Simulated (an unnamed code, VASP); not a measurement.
# Se in two plane-wave programs

One calculation is typed for both programs; each brings its own data sets. How far apart do they land? The cell is taken from a series of VASP runs on this material, whose earlier steps may have relaxed, scaled or displaced it; both programs get it as it stands. Other levels of theory on this material are compared in a session of their own. Valence electrons are named where the data sets of a main pair hold unlike numbers.

Method: plane waves, with VASP 6.6.1 beside it; band structure at PBE, spin-orbit coupling, in the unnamed code.

### 1. Starting point

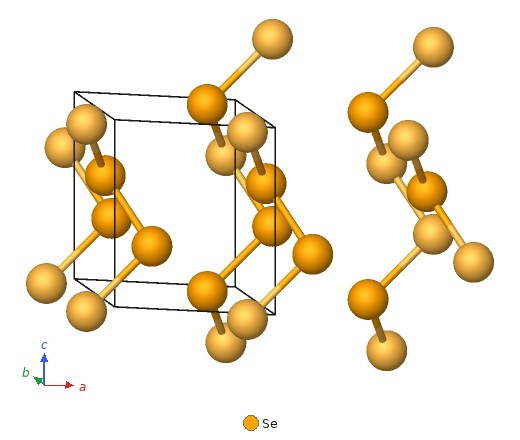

Start, viewed slightly off an axis; selenium orange. 2×1×1 cells are drawn. Some periodic images of atoms are drawn too.

Structure file:

```cif
data_structure
_symmetry_space_group_name_H-M 'P 1'
_symmetry_Int_Tables_number 1
_cell_length_a 4.3662
_cell_length_b 4.3662
_cell_length_c 4.9536
_cell_angle_alpha 90.000
_cell_angle_beta 90.000
_cell_angle_gamma 120.000
_cell_volume 81.78
loop_
_atom_site_label
_atom_site_type_symbol
_atom_site_fract_x
_atom_site_fract_y
_atom_site_fract_z
_atom_site_occupancy
Se1 Se 0.23206 0.00000 0.33333 1
Se2 Se 0.00000 0.23206 0.66667 1
Se3 Se 0.76794 0.76794 0.00000 1
```

### 2. The unnamed code: band structure, PBE, spin-orbit coupling

The unnamed code runs on its fully relativistic PAW (standard-fr) files.

The same path points are solved in both programs, so levels can be compared one by one.

input.yaml reads:

```yaml
crystal:
  lattice:
    - [4.366199949, 0.0, 0.0]
    - [-2.183099974, 3.781240074, 0.0]
    - [0.0, 0.0, 4.9536]
  atoms:
    - { symbol: Se, position: [0.2320588278, 0.0, 0.333333333] }
    - { symbol: Se, position: [0.0, 0.2320588278, 0.666666667] }
    - { symbol: Se, position: [0.7679411722, 0.7679411722, 0.0] }
hamiltonian:
  xc: pbe
  pseudopotentials: { kind: paw_fr }
magnetization:
  noncollinear: true
  spin_orbit: true
kpoints:
  mp_grid: { grid: [8, 8, 6] }
  band_path:
    path:
      - [0.0, 0.0, 0.0]
      - [0.13333, 0.0, 0.0]
      - [0.3, 0.0, 0.0]
      - [0.46667, 0.0, 0.0]
      - [0.46667, 0.06667, 0.0]
      - [0.41111, 0.17778, 0.0]
      - [0.35556, 0.28889, 0.0]
      - [0.28889, 0.28889, 0.0]
      - [0.17778, 0.17778, 0.0]
      - [0.06667, 0.06667, 0.0]
      - [0.0, 0.0, 0.03333]
      - [0.0, 0.0, 0.2]
      - [0.0, 0.0, 0.36667]
      - [0.0, 0.0, 0.43333]
      - [0.0, 0.0, 0.5]
      - [0.16667, 0.0, 0.5]
      - [0.3, 0.0, 0.5]
      - [0.46667, 0.0, 0.5]
      - [0.48889, 0.02222, 0.5]
      - [0.46667, 0.06667, 0.5]
      - [0.41111, 0.17778, 0.5]
      - [0.35556, 0.28889, 0.5]
      - [0.28889, 0.28889, 0.5]
      - [0.17778, 0.17778, 0.5]
      - [0.06667, 0.06667, 0.5]
      - [0.5, 0.0, 0.46667]
      - [0.5, 0.0, 0.3]
      - [0.5, 0.0, 0.13333]
      - [0.33333, 0.33333, 0.0]
      - [0.33333, 0.33333, 0.16667]
      - [0.33333, 0.33333, 0.33333]
      - [0.33333, 0.33333, 0.5]
    npoints: 1
scf:
  occupations: { method: gaussian, width: 0.02 }
  n_extra_bands: 14
output:
  forces: true
  stress: true
  eigenvalues: true
```

Command:

```sh
> dft run input.yaml --threads 2 --pin off --max-ram 4608MiB --backend cpu --events-out ev --progress --plain --runs-dir out
```

Numbers of over 12 decimals in the logs are rounded to 6 here.

What it wrote:

```text
scf.n_extra_bands = 14 over 48 filled bands (N_el = 48.0): the run solves 62 bands
Engine: dft, aarch64-unknown-linux-gnu
Pseudopotentials: kind: paw_fr
Pseudopotential: Se, paw_fr, valence charge 16, recommended cutoff 420 eV (normal), Se.paw#standard-fr
Functional definition: PBE
  parameter kappa = 0.804
  parameter beta = 0.066725
  exchange = pbe_x(kappa = kappa, mu = beta*pi^2/3)
  correlation = pbe_c(beta = beta)
non-collinear run that drives no moment, with spin-orbit: no starting moment large enough to seed its density (crystal.atoms[].spin), no starting occupations that ask for one, no magnetisation constraint and no magnetic field, so the semilocal B_xc is pinned to zero
Crystal: 3 atoms, lattice volume = 81.782 Å³
Basis set: ecut = 420 eV, 1583 PW (Γ), exchange–correlation on 60×60×72 points (8 copies of the dense FFT grid, shifted against one another)
Bands: 62, of which v1, the nominal top of the filled ones, is band 48 counted from 1 (47 counted from 0)
Symmetry: 6 space group operations + 6 with time reversal
Magnetic group: BNS 152.34 (UNI 1264), of the structure as read, at distance tolerance 4.3e-5 Å
k-points: 50 of 384 (time reversal used)
Projection manifold: j_resolved (fully-relativistic pseudo-atomic orbitals)
Non-local potential: Se, projectors of the file, l = 0: 2, l = 1: 4, l = 2: 6, l = 3: 2
PAW form: soft (Blöchl's): semilocal exchange-correlation on the pseudo side does not see the compensation charge
PAW one-centre angular grid: Se, 590 points (default); XC on 96 Gauss nodes
Initial density: superposition of atomic densities (chi_scale 0.1, normalization cell)
Initial wavefunctions: pseudopotential atomic-orbital guess
Functional: x = pbe(κ = 0.804, μ = 0.219515), c = pbe(β = 0.066725)
SCF iter   1: F=—  HF=-16407.780042 eV  |F-HF|=—  |Δ(HF+E_count)|=         —  Δρ=2.71e-2  dr2=3.78e-1  dr2_m=0.00e0 (ungated)  ethr=3.10e-3  |M|=0.00e0 ∫|m|=0.00e0 μB  |m|>n=0.0e0 m-floor=0.0e0 τ_xc=0.0e0  β_m=0.30  ⟨swp⟩=8.9  Hψ=14525  notcnv=0  defer=32
preconditioner: auto → Resta (q_TF=auto, 2.496 Å⁻¹)  ε∞=3.2  [insulator: Δε(μ)=1.054 eV  Ē_g=11.649 eV  σ=0.020 eV  W_gap=1.00  n_scr=20 (ndim 8)  ℏωp=17.4 eV  f_vac=0.059  D(μ)=0.00/eV (n_scr^D=0)  ε∞_Penn≈3.2]
spin=Noncollinear: Resta preconditioning applied to the charge; magnetization (m_x, m_y, m_z) channels mix plain (no charge-response kernel on spin).
SCF iter   2: F=—  HF=-16407.744026 eV  |F-HF|=—  |Δ(HF+E_count)|=   3.60e-2  Δρ=1.96e-2  dr2=1.97e-1  dr2_m=0.00e0 (ungated)  ethr=7.88e-4  |M|=0.00e0 ∫|m|=0.00e0 μB  |m|>n=0.0e0 m-floor=0.0e0 τ_xc=0.0e0  β_m=0.65  ⟨swp⟩=2.0  Hψ=3819  notcnv=0  defer=183
SCF iter   3: F=—  HF=-16407.715445 eV  |F-HF|=—  |Δ(HF+E_count)|=   2.86e-2  Δρ=1.73e-3  dr2=2.11e-3  dr2_m=0.00e0 (ungated)  ethr=4.11e-4  |M|=0.00e0 ∫|m|=0.00e0 μB  |m|>n=0.0e0 m-floor=0.0e0 τ_xc=0.0e0  β_m=0.68  ⟨swp⟩=2.3  Hψ=3504  notcnv=0  defer=289
SCF iter   4: F=—  HF=-16407.716466 eV  |F-HF|=—  |Δ(HF+E_count)|=   1.02e-3  Δρ=6.62e-4  dr2=2.56e-4  dr2_m=0.00e0 (ungated)  ethr=4.40e-6  |M|=0.00e0 ∫|m|=0.00e0 μB  |m|>n=0.0e0 m-floor=0.0e0 τ_xc=0.0e0  β_m=0.76  ⟨swp⟩=2.0  Hψ=5408  notcnv=0  defer=396
SCF iter   5: F=—  HF=-16407.716783 eV  |F-HF|=—  |Δ(HF+E_count)|=   3.17e-4  Δρ=2.13e-4  dr2=3.91e-5  dr2_m=0.00e0 (ungated)  ethr=5.34e-7  |M|=0.00e0 ∫|m|=0.00e0 μB  |m|>n=0.0e0 m-floor=0.0e0 τ_xc=0.0e0  β_m=0.79  ⟨swp⟩=2.0  Hψ=5104  notcnv=0  defer=396
SCF iter   6: F=—  HF=-16407.716841 eV  |F-HF|=—  |Δ(HF+E_count)|=   5.86e-5  Δρ=5.34e-5  dr2=2.50e-6  dr2_m=0.00e0 (ungated)  ethr=8.15e-8  |M|=0.00e0 ∫|m|=0.00e0 μB  |m|>n=0.0e0 m-floor=0.0e0 τ_xc=0.0e0  β_m=0.90  ⟨swp⟩=2.0  Hψ=3604  notcnv=0  defer=396
SCF iter   7: F=-16407.716849 eV  HF=-16407.716849 eV  |F-HF|=1.29e-7  |Δ(HF+E_count)|=   7.07e-6  Δρ=8.55e-6  dr2=5.91e-8  dr2_m=0.00e0 (ungated)  ethr=2.08e-10  |M|=0.00e0 ∫|m|=0.00e0 μB  |m|>n=0.0e0 m-floor=0.0e0 τ_xc=0.0e0  ⟨swp⟩=8.7  Hψ=15163  notcnv=0
SCF 1 converged in 7 iterations: F = -16407.716849 eV  dr2 = 5.91e-8
  greatest PAW one-centre occupation: 0.999 electrons in one spin orbital (limit 2), on the Se atom at site 2 (counted from 0), in its partial waves of l = 2
NSCF: frozen V_eff on 32 k-points
SCF converged after 7 iterations
Magnetization: |M| = 0.0000 μB,  M = (+0.0000, +0.0000, +0.0000) μB
Absolute magnetization: 0.0000 μB (∫|m|)
  site 0: m = (+0.0000, +0.0000, +0.0000) μB, |m| = 0.0000 μB  (R = 0.99 Å)
  site 1: m = (+0.0000, +0.0000, +0.0000) μB, |m| = 0.0000 μB  (R = 0.99 Å)
  site 2: m = (+0.0000, +0.0000, +0.0000) μB, |m| = 0.0000 μB  (R = 0.99 Å)
Free energy (F): -16407.716849 eV
Harris-Foulkes:  -16407.716849 eV  (|F-HF|=1.29e-7)
Internal energy: -16407.716849 eV  (E = F + TS)
E sigma→0 (E₀):  -16407.716849 eV
Fermi energy:    7.398256 eV
--- Per-component energies (eV) ---
  E_band       = -1225.063487
  E_kinetic    = 351.241315
  E_local      = -7679.177663  (includes V_loc(G=0)·N_el)
  E_nonlocal   = -1782.459077
  E_hartree    = 3762.638485
  E_xc         = -310.648997
  E_vxc        = -291.773831  (∫ρ·V_xc dr)
  E_paw        = -5737.284769  (= ΣΔE_a)
  E_vpaw       = 651.834625  (= ΣTr[D̂ρ^β])
  E_aug_tail   = -0.001792  (compensation charges beyond the density's cutoff)
  E_ewald      = -5012.024351
  E_smearing   = -0.000000  (= −TS)
  E_closure    = 0.000000  (closes the sum)
  Σ components = -16407.716849   (vs F -16407.716849, Δ=0.00e0)
--- Forces (eV/Å), atoms counted from 1 ---
  atom   1  Se    -0.02014992     0.00000000    -0.00000000
  atom   2  Se     0.01007496    -0.01745035    -0.00000000
  atom   3  Se     0.01007496     0.01745035     0.00000000
  max |Σ_I F_I| component: 5.20e-17 eV/Å
--- Stress (GPa, compression-positive) ---
        0.702755      -0.000000      -0.000000
       -0.000000       0.702755       0.000000
       -0.000000       0.000000       2.175361
  P = ⅓ Tr σ = 1.1936 GPa (11.936 kbar)
--- Band table (eV; the first three rows and the last of 50) ---
  k-point 0: bands = [... 44 lower, 4.9158, 4.9158, 6.4282, 6.4282, 8.5409, 8.5409, 8.7093, 8.7093, ... 10 higher]
  k-point 1: bands = [... 44 lower, 5.1526, 5.2133, 6.2428, 6.2461, 8.3056, 8.3899, 8.4575, 8.5310, ... 10 higher]
  k-point 2: bands = [... 44 lower, 5.5554, 5.6094, 5.7891, 5.8020, 7.9449, 8.0611, 8.1187, 8.1620, ... 10 higher]
  k-point 49: bands = [... 44 lower, 6.2642, 6.2682, 6.8279, 6.8315, 8.0642, 8.0774, 9.3417, 9.3582, ... 10 higher]
```

The job ended after 52 s (2 threads of Arm Neoverse V1, shared host; peak memory 0.76 GiB; 1.7 min of CPU time).

### 3. VASP: band structure, PBE, spin-orbit coupling

The same cell, functional, mesh and smearing now go to VASP, with its own data sets.

Lines of VASP's logs that name or quote its potential files are left out.

INCAR reads:

```
SYSTEM = Se
PREC = Accurate
ENCUT = 400
EDIFF = 1E-06
NELM = 100
ISMEAR = 0
SIGMA = 0.02
LREAL = .FALSE.
ALGO = Normal
GGA = PE
LNONCOLLINEAR = .TRUE.
MAGMOM = 0 0 0 0 0 0 0 0 0
NBANDS = 30
GGA_COMPAT = .FALSE.
LASPH = .TRUE.
LSORBIT = .TRUE.
LORBIT = 11
LWAVE = .FALSE.
LCHARG = .FALSE.
KPAR = 4
ISIF = 2
```

POSCAR reads:

```
Se
1.0
    4.3661999490      0.0000000000      0.0000000000
   -2.1830999740      3.7812400740      0.0000000000
    0.0000000000      0.0000000000      4.9536000000
Se
3
Direct
    0.2320588278      0.0000000000      0.3333333330
    0.0000000000      0.2320588278      0.6666666670
    0.7679411722      0.7679411722      0.0000000000
```

KPOINTS reads:

```
Automatic mesh
0
Gamma
8 8 6
0 0 0
```

KPOINTS_OPT reads:

```
Line mode
16
Line-mode
Reciprocal
  0.00000000   0.00000000   0.00000000 GAMMA
  0.50000000   0.00000000   0.00000000 M

  0.50000000   0.00000000   0.00000000 M
  0.33333333   0.33333333   0.00000000 K

  0.33333333   0.33333333   0.00000000 K
  0.00000000   0.00000000   0.00000000 GAMMA

  0.00000000   0.00000000   0.00000000 GAMMA
  0.00000000   0.00000000   0.50000000 A

  0.00000000   0.00000000   0.50000000 A
  0.50000000   0.00000000   0.50000000 L

  0.50000000   0.00000000   0.50000000 L
  0.33333333   0.33333333   0.50000000 H

  0.33333333   0.33333333   0.50000000 H
  0.00000000   0.00000000   0.50000000 A

  0.50000000   0.00000000   0.50000000 L
  0.50000000   0.00000000   0.00000000 M

  0.33333333   0.33333333   0.00000000 K
  0.33333333   0.33333333   0.50000000 H
```

PAW data sets: Se (PBE family, release 64).

Command:

```sh
> mpirun -np 4 vasp_ncl
```

What it wrote:

```text
[banner, memory and clock lines left out]
running    4 mpi-ranks, on    1 nodes
 distrk:  each k-point on    1 cores,    4 groups
 distr:  one band on    1 cores,    1 groups

 POSCAR found type information on POSCAR Se
 POSCAR found :  1 types and       3 ions
 LDA part: xc-table for (Slater+PW92), standard interpolation
 POSCAR, INCAR and KPOINTS ok, starting setup
 FFT: planning ... GRIDC
 FFT: planning ... GRID_SOFT
 FFT: planning ... GRID
 WAVECAR not read
 entering main loop
       N       E                     dE             d eps       ncg     rms          rms(c)
DAV:   1     0.805085078241E+02    0.80509E+02   -0.61595E+03  4440   0.814E+02
DAV:   2    -0.419623746305E+01   -0.84705E+02   -0.81154E+02  5762   0.160E+02
DAV:   3    -0.105674717012E+02   -0.63712E+01   -0.63156E+01  5506   0.469E+01
DAV:   4    -0.106302071133E+02   -0.62735E-01   -0.62689E-01  5406   0.548E+00
DAV:   5    -0.106307066885E+02   -0.49958E-03   -0.49954E-03  5402   0.490E-01    0.670E+00
DAV:   6    -0.105750312723E+02    0.55675E-01   -0.33536E-02  5250   0.122E+00    0.414E+00
DAV:   7    -0.105554891558E+02    0.19542E-01   -0.65549E-02  5136   0.167E+00    0.842E-01
DAV:   8    -0.105557029083E+02   -0.21375E-03   -0.47214E-03  5114   0.422E-01    0.176E-01
DAV:   9    -0.105554051248E+02    0.29778E-03   -0.11842E-03  5052   0.216E-01    0.737E-02
DAV:  10    -0.105555323415E+02   -0.12722E-03   -0.27671E-04  5130   0.998E-02    0.230E-02
DAV:  11    -0.105555428943E+02   -0.10553E-04   -0.78676E-06  5518   0.189E-02    0.944E-03
DAV:  12    -0.105555467545E+02   -0.38602E-05   -0.31806E-06  5046   0.119E-02    0.398E-03
DAV:  13    -0.105555475282E+02   -0.77367E-06   -0.61159E-07  3518   0.509E-03
   1 F= -.10555548E+02 E0= -.10555548E+02  d E =-.530093E-14  mag=     0.0000     0.0000     0.0000
 Start KPOINTS_OPT (optional k-point list driver)
k-point batch [1-74\144]
       N       E                     dE             ncg
DAV:   1     0.213705147685E+04   -0.15065E+05     4440
DAV:   2    -0.426169338424E+04   -0.63987E+04     5842
DAV:   3    -0.475333911776E+04   -0.49165E+03     5530
DAV:   4    -0.475822681515E+04   -0.48877E+01     5270
DAV:   5    -0.475826746565E+04   -0.40651E-01     5196
DAV:   6    -0.475826808293E+04   -0.61727E-03     5492
DAV:   7    -0.475826809377E+04   -0.10845E-04     4864
DAV:   8    -0.475826809406E+04   -0.28780E-06     3568
k-point batch [75-144\144]
       N       E                     dE             ncg
DAV:   1     0.286795096089E+04   -0.29914E+05     4200
DAV:   2    -0.284963397578E+04   -0.57176E+04     5588
DAV:   3    -0.326600015282E+04   -0.41637E+03     5148
DAV:   4    -0.327010525670E+04   -0.41051E+01     5080
DAV:   5    -0.327014094016E+04   -0.35683E-01     5010
DAV:   6    -0.327014150524E+04   -0.56508E-03     5248
DAV:   7    -0.327014151469E+04   -0.94447E-05     4780
DAV:   8    -0.327014151494E+04   -0.25700E-06     3394
```

(Continued in part 2 of 2.)

[Lines on the potential files, build, host, timing and source positions are cut from VASP's logs without a mark.]

[Logs are printed without paths, hosts, clocks, repeated set-up lines and the standing remarks that a program may print on its own settings, such as how far it seeks lower states.]

[Hosts, paths, dates, database ids (printed as entryN), source tags and the programs' standing remarks are cut or masked in the printed files.]
